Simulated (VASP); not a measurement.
# GaN: workfunction calculation (part 1 of 2)

GaN (slab, 8 atoms in the cell), computed with Kohn-Sham DFT of a periodic cell, LDA, VASP PAW LDA potentials, recommended, no spin polarisation (VASP 6.6.1).

The structure derives from an entry of the Crystallography Open Database.

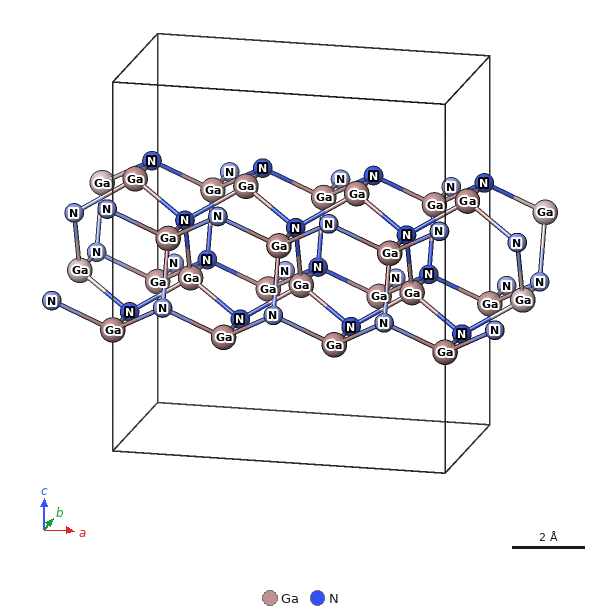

*The structure as given in the input (ball-and-stick view of the 3 × 1 repeat of the cell, with the vacuum cut short, seen slightly off an axis; neighbours outside the cell are drawn fainter).*

Near neighbours in the crystal (not all of them lie inside the picture): Ga has 3 N at 1.94 to 1.95 Å; Ga has 4 N at 1.94 to 1.95 Å; N has 3 Ga at 1.94 to 1.95 Å; N has 4 Ga at 1.94 to 1.95 Å.

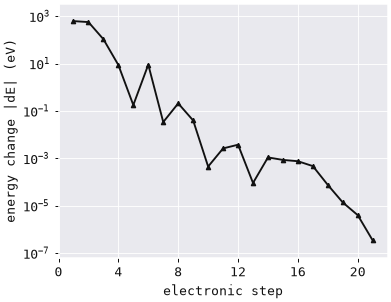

*Convergence of the self-consistent field: energy change |dE| against the electronic step.*

It takes 21 electronic steps. The density is held fixed in the first few steps, and dE rises again when its update begins.

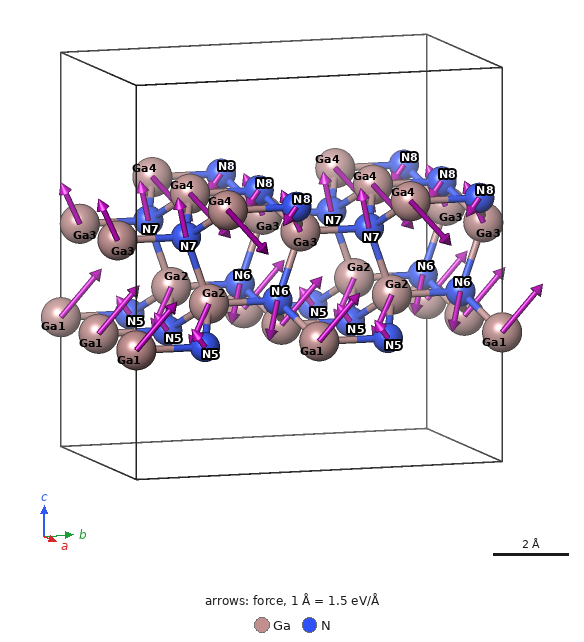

*Forces on the atoms as pink arrows (ball-and-stick view of the 2 × 2 repeat of the cell, with the vacuum cut short, seen slightly off an axis; atoms are numbered from 1 in the order of the input).*

The largest act on Ga1, Ga4 (2.57 eV/Å); Ga2, Ga3 (1.92 eV/Å); N6, N7 (1.69 eV/Å); N5, N8 (0.96 eV/Å). The geometry is not a stationary point of this energy.

The input and output of the run follow.

## INCAR
```
SYSTEM = GaN
  PREC = Accurate
  ENCUT = 300
  EDIFF = 1E-6
  ISMEAR = 0
  SIGMA = 0.05
  LREAL = .FALSE.
  LASPH = .TRUE.
  NELM = 100
  ALGO = Normal
  ISIF = 2
  LWAVE = .FALSE.
  LCHARG = .TRUE.
  LDIPOL = .TRUE.
  IDIPOL = 3
  DIPOL = 0.5 0.5 0.500
  GGA = CA
  LVHAR = .TRUE.
  LVACPOTAV = .TRUE.
  KPAR = 2
```

## KPOINTS
```
regular mesh
0
G
  4 4 1
  0 0 0
```

## POSCAR
```
GaN
1.0
    3.1800000000      0.0000000000      0.0000000000
    0.0000000000      5.1660000000      0.0000000000
    0.0000000000      0.0000000000     13.6719477129
Ga N
4 4
Direct
    0.0000000000      0.0000000000      0.3657123407
    0.4999999999      0.5000000000      0.4328561704
    0.5000000000      0.0000000000      0.5671438296
    0.9999999999      0.5000000000      0.6342876593
    0.0000000000      0.3750000000      0.3657123407
    0.4999999999      0.8750000000      0.4328561704
    0.5000000000      0.3750000000      0.5671438296
    0.9999999999      0.8750000000      0.6342876593
```

Launch command:
```bash
cat potpaw_LDA.64/Ga_d/POTCAR potpaw_LDA.64/N/POTCAR > POTCAR
mpirun -np 2 vasp_std > vasp.out
```

## OSZICAR
```
N       E                     dE             d eps       ncg     rms          rms(c)
DAV:   1     0.620184730115E+03    0.62018E+03   -0.27107E+04   838   0.167E+03
DAV:   2     0.558442462326E+02   -0.56434E+03   -0.54785E+03   930   0.450E+02
DAV:   3    -0.512135524554E+02   -0.10706E+03   -0.10557E+03   869   0.171E+02
DAV:   4    -0.599424503212E+02   -0.87289E+01   -0.86724E+01  1068   0.501E+01
DAV:   5    -0.601205314004E+02   -0.17808E+00   -0.17772E+00  1041   0.729E+00    0.150E+01
DAV:   6    -0.511141073867E+02    0.90064E+01   -0.37850E+01  1460   0.718E+01    0.555E+00
DAV:   7    -0.511481988214E+02   -0.34091E-01   -0.45736E+00   932   0.114E+01    0.423E+00
DAV:   8    -0.509391921651E+02    0.20901E+00   -0.74028E-01  1174   0.122E+01    0.126E+00
DAV:   9    -0.508994194600E+02    0.39773E-01   -0.25764E-01  1052   0.501E+00    0.685E-01
DAV:  10    -0.508989680798E+02    0.45138E-03   -0.39137E-02   987   0.140E+00    0.381E-01
DAV:  11    -0.508963315911E+02    0.26365E-02   -0.74076E-03  1153   0.818E-01    0.179E-01
DAV:  12    -0.508925628769E+02    0.37687E-02   -0.45971E-03  1032   0.544E-01    0.153E-01
DAV:  13    -0.508926545851E+02   -0.91708E-04   -0.20740E-03  1028   0.424E-01    0.120E-01
DAV:  14    -0.508937548276E+02   -0.11002E-02   -0.13781E-03   901   0.678E-01    0.639E-02
DAV:  15    -0.508946144104E+02   -0.85958E-03   -0.74942E-04   965   0.366E-01    0.222E-02
DAV:  16    -0.508953726549E+02   -0.75824E-03   -0.17532E-04  1034   0.277E-01    0.151E-02
DAV:  17    -0.508958443129E+02   -0.47166E-03   -0.11269E-04   863   0.610E-02    0.189E-02
DAV:  18    -0.508959198086E+02   -0.75496E-04   -0.29058E-05  1037   0.143E-01    0.395E-03
DAV:  19    -0.508959335994E+02   -0.13791E-04   -0.51926E-06   894   0.247E-02    0.144E-03
DAV:  20    -0.508959376088E+02   -0.40094E-05   -0.12841E-06   664   0.834E-03    0.817E-04
DAV:  21    -0.508959379527E+02   -0.34396E-06   -0.25014E-07   628   0.676E-03
   1 F= -.50895938E+02 E0= -.50895938E+02  d E =-.154117E-06
```

## Parts of OUTCAR
```
SYSTEM = GaN
   PREC = Accurate
   ENCUT = 300
   EDIFF = 1E-6
   ISMEAR = 0
   LREAL = .FALSE.
   LASPH = .TRUE.
   NELM = 100
   ISIF = 2
   GGA = CA

 ion  position               nearest neighbor table
   1  0.000  0.000  0.366-   5 1.94   6 1.95   6 1.95
   2  0.500  0.500  0.433-   6 1.94   7 1.95   5 1.95   5 1.95
   3  0.500  0.000  0.567-   7 1.94   6 1.95   8 1.95   8 1.95
   4  1.000  0.500  0.634-   8 1.94   7 1.95   7 1.95
   5  0.000  0.375  0.366-   1 1.94   2 1.95   2 1.95
   6  0.500  0.875  0.433-   2 1.94   3 1.95   1 1.95   1 1.95
   7  0.500  0.375  0.567-   3 1.94   2 1.95   4 1.95   4 1.95
   8  1.000  0.875  0.634-   4 1.94   3 1.95   3 1.95

  LATTYP: Found a simple orthorhombic cell.
 ALAT       =     3.1800000000
 B/A-ratio  =     1.6245283019
 C/A-ratio  =     4.2993546267

  Lattice vectors:

 A1 = (   3.1800000000,   0.0000000000,   0.0000000000)
 A2 = (   0.0000000000,   5.1660000000,   0.0000000000)
 A3 = (   0.0000000000,   0.0000000000,  13.6719477129)

Analysis of symmetry for initial positions (statically):
=====================================================================
 Subroutine PRICEL returns:
 Original cell was already a primitive cell.

 Routine SETGRP: Setting up the symmetry group for a
 simple orthorhombic supercell.

 Subroutine GETGRP returns: Found  4 space group operations
 (whereof  2 operations were pure point group operations)
 out of a pool of  8 trial point group operations.

The static configuration has the point symmetry C_1h.
 The point group associated with its full space group is C_2v.

Analysis of symmetry for dynamics (positions and initial velocities):
=====================================================================
 Subroutine PRICEL returns:
 Original cell was already a primitive cell.

 Routine SETGRP: Setting up the symmetry group for a
 simple orthorhombic supercell.

 Subroutine GETGRP returns: Found  4 space group operations
 (whereof  2 operations were pure point group operations)
 out of a pool of  8 trial point group operations.

The dynamic configuration has the point symmetry C_1h.
 The point group associated with its full space group is C_2v.

 Subroutine INISYM returns: Found  4 space group operations
 (whereof  2 operations are pure point group operations),
 and found     1 'primitive' translations

----------------------------------------------------------------------------------------

                                     Primitive cell

  volume of cell :     224.6011

  direct lattice vectors                    reciprocal lattice vectors
     3.180000000  0.000000000  0.000000000     0.314465409  0.000000000  0.000000000
     0.000000000  5.166000000  0.000000000     0.000000000  0.193573364  0.000000000
     0.000000000  0.000000000 13.671947713     0.000000000  0.000000000  0.073142468

  length of vectors
     3.180000000  5.166000000 13.671947713     0.314465409  0.193573364  0.073142468

  position of ions in fractional coordinates (direct lattice)
     0.000000000  0.000000000  0.365712341
     0.500000000  0.500000000  0.432856170
     0.500000000  0.000000000  0.567143830
     1.000000000  0.500000000  0.634287659
     0.000000000  0.375000000  0.365712341
     0.500000000  0.875000000  0.432856170
     0.500000000  0.375000000  0.567143830
     1.000000000  0.875000000  0.634287659

  ion indices of the primitive-cell ions
   primitive index   ion index
                 1           1
                 2           2
                 3           3
                 4           4
                 5           5
                 6           6
                 7           7
                 8           8

----------------------------------------------------------------------------------------

 KPOINTS: regular mesh

Automatic generation of k-mesh.
 Grid dimensions read from file:
 generate k-points for:    4    4    1

 Generating k-lattice:

  Cartesian coordinates                     Fractional coordinates (reciprocal lattice)
     0.078616352  0.000000000  0.000000000     0.250000000  0.000000000  0.000000000
     0.000000000  0.048393341  0.000000000     0.000000000  0.250000000  0.000000000
     0.000000000  0.000000000  0.073142468     0.000000000  0.000000000  1.000000000

  Length of vectors
     0.078616352  0.048393341  0.073142468

  Shift w.r.t. Gamma in fractional coordinates (k-lattice)
     0.000000000  0.000000000  0.000000000

 Subroutine IBZKPT returns following result:
 ===========================================

 Found      9 irreducible k-points:

 Following reciprocal coordinates:
            Coordinates               Weight
  0.000000  0.000000  0.000000      1.000000
  0.250000  0.000000  0.000000      2.000000
  0.500000  0.000000  0.000000      1.000000
  0.000000  0.250000  0.000000      2.000000
  0.250000  0.250000  0.000000      4.000000
  0.500000  0.250000  0.000000      2.000000
  0.000000  0.500000  0.000000      1.000000
  0.250000  0.500000  0.000000      2.000000
  0.500000  0.500000  0.000000      1.000000
   k-points           NKPTS =      9   k-points in BZ     NKDIM =      9   number of bands    NBANDS=     43
   number of dos      NEDOS =    301   number of ions     NIONS =      8
   total plane-waves  NPLWV =  43200
   dimension x,y,z NGX =    18 NGY =   30 NGZ =   80
   dimension x,y,z NGXF=    36 NGYF=   60 NGZF=  160
   ions per type =               4   4
   NGX,Y,Z   is equivalent  to a cutoff of   9.41,  9.65,  9.73 a.u.
   NGXF,Y,Z  is equivalent  to a cutoff of  18.82, 19.31, 19.46 a.u.
 SYSTEM =  GaN
   PREC   = accura    normal or accurate (medium, high low for compatibility)
   ISTART =      0    job   : 0-new  1-cont  2-samecut
   ICHARG =      2    charge: 1-file 2-atom 10-const
   ISPIN  =      1    spin polarized calculation?
   LNONCOLLINEAR =      F non collinear calculations
   LSORBIT =      F    spin-orbit coupling
   LASPH  =      T    aspherical Exc in radial PAW
   ENCUT  =  300.0 eV  22.05 Ry    4.70 a.u.   4.49  7.30 19.31*2*pi/ulx,y,z
   NELM   =    100;   NELMIN=  2; NELMDL= -5     # of ELM steps
   EDIFF  = 0.1E-05   stopping-criterion for ELM
   LREAL  =      F    real-space projection
   EDIFFG = 0.1E-04   stopping-criterion for IOM
   NSW    =      0    number of steps for IOM
   IBRION =     -1    ionic relax: 0-MD 1-quasi-New 2-CG
   NFREE  =      0    steps in history (QN), initial steepest desc. (CG)
   ISIF   =      2    stress and relaxation
   ISYM   =      2    0-nonsym 1-usesym 2-fastsym
   POTIM  = 0.5000    time-step for ionic-motion
   TEBEG  =    0.0;   TEEND  =   0.0 temperature during run
   PSTRESS=    0.0 pullay stress
   NELECT =      72.0000    total number of electrons
   NUPDOWN=      -1.0000    fix difference up-down
   EMIN   =  10.00;   EMAX   =-10.00  energy-range for DOS
   EFERMI =   0.00;   METHOD = LEGACY
   ISMEAR =     0;   SIGMA  =   0.05  broadening in eV -4-tet -1-fermi 0-gaus
   EFERMI_NEDOS =   21; number of points for ismear=-14 and -15
   IALGO  =     38    algorithm
   IMIX   =      4    mixing-type and parameters
     AMIX     =   0.40;   BMIX     =  1.00
     AMIX_MAG =   1.60;   BMIX_MAG =  1.00
  volume/ion in A,a.u.               =      28.08       189.46
  Fermi-wavevector in a.u.,A,eV,Ry     =   1.120422  2.117291 17.080017  1.255346
  Thomas-Fermi vector in A             =   2.257069
   LORBIT       =      0    0 simple, 1 ext, 2 COOP (PROOUT), +10 PAW based schemes
   GGA     = CA    functional components
   LHFCALC =     F    Hartree Fock is set to
   AEXX    =    0.0000 exact exchange contribution
   IVDW    =     0    specifies the selected vdW correction
   LEPSILON=     F    determine dielectric tensor
   LRPA    =     F    only Hartree local field effects (RPA)
 non-spin polarized calculation
 Gauss-broadening in eV      SIGMA  =   0.05
  energy-cutoff  :      300.00
  volume of cell :      224.60
 maximum number of plane-waves:      2705
 NGX is ok and might be reduce to    18
   NGX =  9   NGY = 15   NGZ = 39

 dipolmoment           0.000000      0.000000      0.000000 electrons x Angstroem

 number of electron      71.9999854 magnetization

 dipolmoment           0.000000      0.000000     -0.000000 electrons x Angstroem

 Free energy of the ion-electron system (eV)
  ---------------------------------------------------
  ext. energy  EPLUGINS =         0.00000000
  ---------------------------------------------------
  free energy    TOTEN  =       -50.89593795 eV

  energy without entropy =      -50.89593780  energy(sigma->0) =      -50.89593788

 E-fermi :  -0.7345     XC(G=0):  -6.1136     alpha+bet : -5.4153

 val. band max:       -0.8928981444   @ k =   0.0000   0.0000   0.0000
 cond. band min:      -0.5760698664   @ k =   0.0000   0.0000   0.0000
 fundamental gap:      0.3168282779
 Fermi energy:        -0.7344838739
```

Timing: the VASP run behind this needed 18 s (wall time) on 2 MPI ranks of Intel Xeon 6975P-C (Granite Rapids). The host was shared with other jobs.
